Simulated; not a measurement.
**AlBH (doublet): one geometry, many settings at distance B1–Al2 = 1.701 Å**

Aim: run AlBH (doublet) at one geometry under a spread of methods and options, and see what each costs and gives.

Program: an electronic-structure code, Gaussian basis. Level of theory: the settings change from run to run. These are calculated values, not measurements.

30 further runs of the same task are left out: 1 for a known fault of the program, 20 that didn't finish, 9 set aside as unsound or not needed.

## Step 1: The geometry

The geometry derives from a PBE0/def2-TZVP stationary point (not a proven minimum). One bond is set to the value named and the two fragments are kept rigid.

3 atoms, charge 0, spin multiplicity 2.

Atoms are counted from 1 here; the program's logs count them from 0.

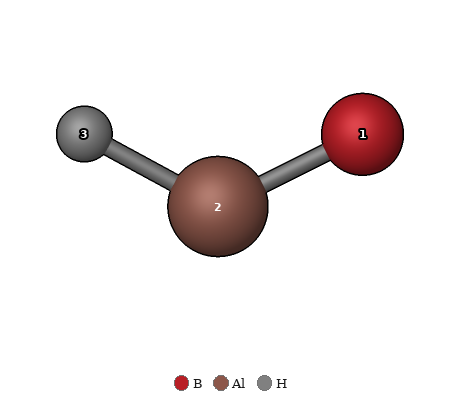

The structure; boron red, aluminium brown, hydrogen grey; atoms are numbered from 1 in the order of the file.

## Step 2: CISD/6-31G*

Input file in.yaml:

```yaml
crystal:
  periodic: [false, false, false]
  atoms:
    - {symbol: B, position_ang: [0.000000, -0.108054, 1.246684]}
    - {symbol: Al, position_ang: [0.000000, 0.084931, -0.443333]}
    - {symbol: H, position_ang: [0.000000, -1.114539, -1.504152]}
basis:
  gaussian: {orbitals: "6-31G*"}
magnetization: {spin_polarized: false, initial_magnetization: 1}
hamiltonian: {pseudopotentials: {relativity: none}}
correlation: {active_space: {ras: {orbitals: [3, 1, 26], electrons: 7, max_holes: 2, max_particles: 2}, fixed_orbitals: true}}
output: {forces: true}
```

Command:

```sh
dft run in.yaml --threads 1 --pin off --events-out ev --progress --plain --max-ram 2393MiB
```

Output:

```text
Functional definition: HF
  name "HF"
  cite "Fock, Z. Phys. 61, 126 (1930) doi:10.1007/BF01340294"
  parent pbe
  exchange = exact_x
  correlation = 0
336 factors; integrals over basis functions are off by at most 8.9e-4 eV
mean field evaluation 1: about -7262.0633 eV, gradient 8.3e0 eV
mean field evaluation 2: about -7262.0775 eV, gradient 8.4e0 eV
mean field evaluation 4: about -7262.7890 eV, gradient 1.6e0 eV
mean field evaluation 8: about -7262.8321 eV, gradient 2.6e-1 eV
mean field evaluation 16: about -7262.1314 eV, gradient 5.8e0 eV
mean field evaluation 32: about -7262.9198 eV, gradient 5.2e-1 eV
mean field evaluation 64: about -7262.5143 eV, gradient 6.5e-3 eV
mean field evaluation 96: about -7262.5580 eV, gradient 7.6e-1 eV
mean field evaluation 128: about -7262.9242 eV, gradient 8.6e-2 eV
mean field evaluation 160: about -7257.9725 eV, gradient 6.3e0 eV
mean field evaluation 192: about -7262.9208 eV, gradient 5.4e-1 eV
mean field evaluation 224: about -7262.8365 eV, gradient 1.7e-4 eV
mean field -7262.92467441 eV, -266.9075587976 hartree, gradient 2.7e-6 eV, S^2 0.750000; 14 other end points of the search recorded, 0 dependent functions left out
reference -7262.92467441 eV, -266.9075587976 hartree; 10, 9 occupied and 26, 27 virtual orbitals, 336 factors
state -7266.49144005 eV, -267.0386350169 hartree
the calculation of the forces begins
Total energy: -7266.49144005 eV, -267.0386350169 hartree
Atom 0 at     0.000000    -0.108054     1.246684 Å, force    -0.000000    -0.910664     9.558461 eV/Å
Atom 1 at     0.000000     0.084931    -0.443333 Å, force    -0.000000     0.777134    -9.421774 eV/Å
Atom 2 at     0.000000    -1.114539    -1.504152 Å, force     0.000000     0.133530    -0.136687 eV/Å
Dipole moment:     0.000000     0.080755    -0.117680 e Å
```

Run time: 1.7 s. Hardware: 1 thread of Arm Neoverse V1, shared host.

From the report: 9,478 determinants.

## Step 3: CASSCF(1,2)/6-31G

Input file in.yaml:

```yaml
crystal:
  periodic: [false, false, false]
  atoms:
    - {symbol: B, position_ang: [0.000000, -0.108054, 1.246684]}
    - {symbol: Al, position_ang: [0.000000, 0.084931, -0.443333]}
    - {symbol: H, position_ang: [0.000000, -1.114539, -1.504152]}
basis:
  gaussian: {orbitals: 6-31G}
magnetization: {spin_polarized: false, initial_magnetization: 1}
correlation: {active_space: {window: {electrons: 1, orbitals: 2}, states: [{multiplicity: 2, weights: [1, 0.5]}], root: 0}}
```

Launched as before.

Output (excerpt; [...] marks lines left out):

```text
Functional definition: HF
  name "HF"
  cite "Fock, Z. Phys. 61, 126 (1930) doi:10.1007/BF01340294"
  parent pbe
[...]
509 factors; integrals over basis functions are off by at most 1.4e-7 eV
[...]
mean field -7262.26627168 eV, -266.8833629433 hartree, gradient 4.6e-6 eV, S^2 0.750000; 15 other end points of the search recorded, 0 dependent functions left out
reference -7262.26627168 eV, -266.8833629433 hartree; 10, 9 occupied and 14, 15 virtual orbitals, 509 factors
state -7262.17723873 eV, -266.8800910429 hartree
state -7261.92108071 eV, -266.8706774091 hartree
Total energy: -7262.17723873 eV, -266.8800910429 hartree
```

Run time: 1.1 s. Hardware: 1 thread of Arm Neoverse V1, shared host.

From the report: 2 determinants; active occupations (of the averaged states) 0.67, 0.33.

## Step 4: BCCD(T) on ROHF/6-31G

Input file in.yaml:

```yaml
crystal:
  periodic: [false, false, false]
  atoms:
    - {symbol: B, position_ang: [0.000000, -0.108054, 1.246684]}
    - {symbol: Al, position_ang: [0.000000, 0.084931, -0.443333]}
    - {symbol: H, position_ang: [0.000000, -1.114539, -1.504152]}
basis:
  gaussian: {orbitals: 6-31G, fitting: {mean_field: def2-universal-jkfit}}
magnetization: {spin_polarized: false, initial_magnetization: 1}
correlation: {method: bccd_t, electrons: valence}
scf: {lower_state_search: off}
```

The command is unchanged.

Output (excerpt; [...] marks lines left out):

```text
Functional definition: HF
  name "HF"
  cite "Fock, Z. Phys. 61, 126 (1930) doi:10.1007/BF01340294"
  parent pbe
[...]
221 factors; integrals over basis functions are off by at most 9.8e-2 eV
[...]
mean field -7262.09370551 eV, -266.8770212535 hartree, gradient 1.4e-6 eV, S^2 0.750000; 0 other end points of the search recorded, 0 dependent functions left out
6 core orbitals not correlated: weight in the atoms' cores, before any rotation towards them, 1.000 or more for the frozen orbitals, at most 0.000 for the correlated occupied ones
reference -7262.09370551 eV, -266.8770212535 hartree; 4, 3 occupied and 14, 15 virtual orbitals, 221 factors
second order -2.29313049 eV of doubles, -0.01244003 eV of singles
cycle   1  -2.83764090 eV  change   -5.3e-1 eV  update   1.1e-1
[...]
cycle  30  -3.25609706 eV  change   -2.1e-6 eV  update   3.4e-6
perturbative correction -0.17314466 eV, -0.0063629489 hartree
Total energy: -7265.52294723 eV, -267.0030435624 hartree
Checks for a lower state left out: stability, starts, cluster_reference, orbital_swaps, neighbouring_geometries, increment
```

Wall time 0.42 s (1 thread of Arm Neoverse V1, shared host).

From the report: correlation -3.4292 eV; largest double amplitude 0.27.

## Step 5: NEVPT4(SD)(5,5)/6-31G

Input file in.yaml:

```yaml
crystal:
  periodic: [false, false, false]
  atoms:
    - {symbol: B, position_ang: [0.000000, -0.108054, 1.246684]}
    - {symbol: Al, position_ang: [0.000000, 0.084931, -0.443333]}
    - {symbol: H, position_ang: [0.000000, -1.114539, -1.504152]}
basis:
  gaussian: {orbitals: 6-31G}
magnetization: {spin_polarized: false, initial_magnetization: 1}
correlation: {method: fic_nevpt4_sd, electrons: all, active_space: {window: {electrons: 5, orbitals: 5}}}
accuracy: high
```

The command is unchanged.

Output (excerpt; [...] marks lines left out):

```text
Functional definition: HF
  name "HF"
  cite "Fock, Z. Phys. 61, 126 (1930) doi:10.1007/BF01340294"
  parent pbe
[...]
542 factors; integrals over basis functions are off by at most 2.9e-9 eV
[...]
mean field -7262.26627170 eV, -266.8833629441 hartree, gradient 5.8e-9 eV, S^2 0.750000; 15 other end points of the search recorded, 0 dependent functions left out
reference -7262.26627170 eV, -266.8833629441 hartree; 10, 9 occupied and 14, 15 virtual orbitals, 542 factors
state -7263.86218727 eV, -266.9420117596 hartree
state -7263.86218727 eV, -266.9420117596 hartree; corrected -7265.46539268 eV, -267.0009284716 hartree
state -7263.76502666 eV, -266.9384411730 hartree
state -7263.76502666 eV, -266.9384411730 hartree; corrected -7265.51174096 eV, -267.0026317395 hartree
state -7263.76502666 eV, -266.9384411730 hartree; corrected -7265.51174096 eV, -267.0026317395 hartree
the orbitals are reached from a further start. From the first start the search ends at -7263.86215847 eV, -266.9420107012 hartree
WARN: the results are in doubt because another end's mean lies 0.097 eV lower, and its corrected mean 0.046 eV higher
Total energy: -7265.51174096 eV, -267.0026317395 hartree
In doubt: another end's mean lies 0.097 eV lower, and its corrected mean 0.046 eV higher
```

Run time: 2.5 s. Hardware: 1 thread of Arm Neoverse V1, shared host.

From the report: 52 determinants; active occupations 1.97, 1.59, 1.00, 0.40, 0.04. The program marks this result as in doubt; its last lines say why.

## Step 6: CCSDT(Q) on UHF/6-31G

Input file in.yaml:

```yaml
crystal:
  periodic: [false, false, false]
  atoms:
    - {symbol: B, position_ang: [0.000000, -0.108054, 1.246684]}
    - {symbol: Al, position_ang: [0.000000, 0.084931, -0.443333]}
    - {symbol: H, position_ang: [0.000000, -1.114539, -1.504152]}
basis:
  gaussian: {orbitals: 6-31G}
magnetization: {spin_polarized: true, initial_magnetization: 1}
hamiltonian: {pseudopotentials: {relativity: none}}
correlation: {method: ccsdt_q, electrons: outside_noble_gas}
```

Launched as before.

Output (excerpt; [...] marks lines left out):

```text
Functional definition: HF
  name "HF"
  cite "Fock, Z. Phys. 61, 126 (1930) doi:10.1007/BF01340294"
  parent pbe
[...]
509 factors; integrals over basis functions are off by at most 1.4e-7 eV
[...]
mean field -7263.44278096 eV, -266.9265988619 hartree, gradient 2.9e-6 eV, S^2 1.694956; 26 other end points of the search recorded, 0 dependent functions left out
determinant -7263.44278096 eV, -266.9265988619 hartree, with singles and doubles -7265.53504453 eV, -267.0034881299 hartree
determinant -7263.11323527 eV, -266.9144882811 hartree, with singles and doubles -7265.44645230 eV, -267.0002324256 hartree
determinant -7262.88557137 eV, -266.9061217872 hartree, with singles and doubles -7265.05136655 eV, -266.9857132921 hartree
determinant -7262.76827918 eV, -266.9018113789 hartree, with singles and doubles -7265.23819205 eV, -266.9925790024 hartree
[...]
determinant -7262.26032293 eV, -266.8831443307 hartree, with singles and doubles -7265.08968549 eV, -266.9871214870 hartree
determinant -7262.22295793 eV, -266.8817711924 hartree, with singles and doubles -7265.37175745 eV, -266.9974874403 hartree
6 core orbitals not correlated: weight in the atoms' cores, before any rotation towards them, 1.000 or more for the frozen orbitals, at most 0.000 for the correlated occupied ones
reference -7263.11323527 eV, -266.9144882811 hartree; 4, 3 occupied and 14, 15 virtual orbitals, 509 factors
second order -1.45286290 eV of doubles, -0.00000000 eV of singles
cycle   1  -1.85802627 eV  change   -4.1e-1 eV  update   8.0e-2
[...]
cycle  44  -2.78618834 eV  change    1.9e-8 eV  update   1.8e-7
perturbative correction -0.09177783 eV, -0.0033727732 hartree
WARN: the results are in doubt because among natural orbitals full CI differs from the method by +0.437 eV
Total energy: -7265.99120144 eV, -267.0202515874 hartree
In doubt: among natural orbitals full CI differs from the method by +0.437 eV
```

Run time: 6.5 s. Hardware: 1 thread of Arm Neoverse V1, shared host.

From the report: ⟨S²⟩ of the determinant 1.706 (pure doublet: 0.75); correlation -2.8780 eV; T1 0.108; largest double amplitude 0.78. The determinant is far from a pure spin state, so its energy mixes those of several spin states (harmless only where they are near-degenerate, as at dissociation). Mind the lines of doubt at the end of the log.

## Step 7: All runs side by side

Where basis and cores are those of an earlier FCI/6-31G run (-7265.5902 eV), and the state is the same kind, the miss against it is given. † marks a result that the program doubts.

| level | correlated | functions | energy (eV) | from FCI (meV) | time |
| --- | --- | --- | --- | --- | --- |
| CISD/6-31G* | outside noble gas | 36 | -7266.4914 |  | 1.7 s |
| CASSCF(1,2)/6-31G (lowest root of an average) |  | 24 | -7262.1772 |  | 1.1 s |
| BCCD(T) on ROHF/6-31G | valence | 24 | -7265.5229 | 67.2 | 0.42 s |
| NEVPT4(SD)(5,5)/6-31G † | all | 24 | -7265.5117 |  | 2.5 s |
| CCSDT(Q) on UHF/6-31G † | outside noble gas | 24 | -7265.9912 |  | 6.5 s |

## Step 8: Summary of results

```
quantity                           value
    runs                               5
quickest   BCCD(T) on ROHF/6-31G, 0.42 s
 slowest  CCSDT(Q) on UHF/6-31G †, 6.5 s
```

**Reading.** Total energies in different bases, with other cores or another treatment of relativity can't be set against each other. CCSDT(Q) on UHF/6-31G † took 16 times as long as BCCD(T) on ROHF/6-31G; the jobs differ in more than the method.
